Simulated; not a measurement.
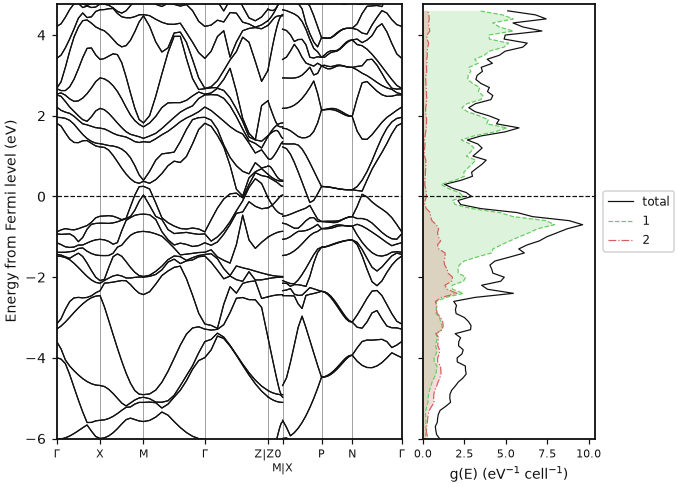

Band structure and density of states. Energies are counted from the Fermi level. The partial curves are projected on Löwdin-orthogonalised atomic shells.

System: Hf$_{2}$Si, space group I4/mcm (No. 140), 6 atoms in the cell.

Level of theory: DFT PBE, spin-orbit coupling, plane waves, PAW, 10×10×10 k mesh, 420 eV cutoff.

Assign each number in the legend. The candidates: Hf 5d, Si 3p.

1 is Hf 5d; 2 is Si 3p.

Is there a gap at the Fermi level?

A metal: 6 spinor bands cross the Fermi level along this path (the two partners of a degenerate pair count as two).

The PBE single point with spin-orbit coupling behind this (6 atoms in its input) took 4.1 min of wall time on one thread of AMD EPYC 9R45 (Zen 5), with a peak memory of 2 GiB. The host was shared, and the program was a development build.
